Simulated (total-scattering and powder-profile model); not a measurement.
# Li₂CoSiO₄ on a powder diffractometer, simulated

Li₂CoSiO₄ in the orthorhombic space group Pna2₁, with a = 10.789 Å, b = 6.318 Å and c = 5.014 Å (computed by DFT). The scan is simulated, not measured: kinematic lines for X-rays of 0.3542 Å, an instrument's peak width, crystallites of 60 nm and a microstrain of 0.1 %, a background and counting noise; each point is the mean of two steps.

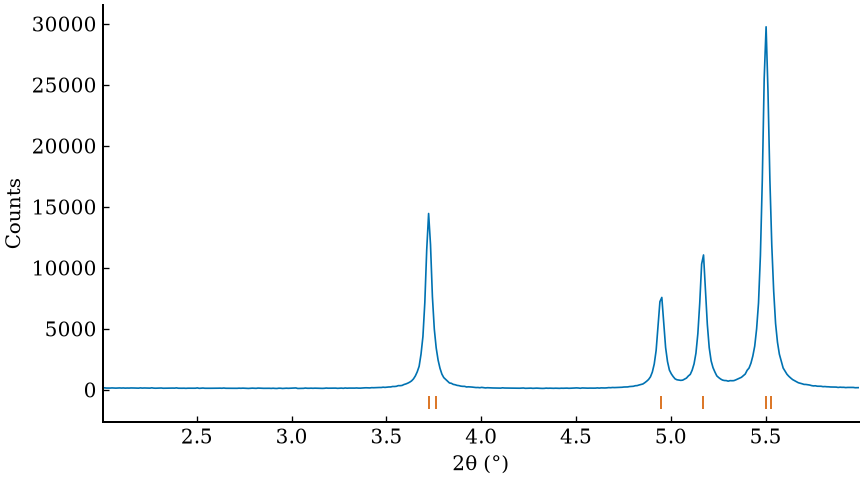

The ticks mark the lines that reach 0.4 % of the strongest. Of the five that reach 3 % of the strongest, four form maxima of their own and one merges with a neighbour. The highest peak, at 5.50°, is (111) with d = 3.690 Å.
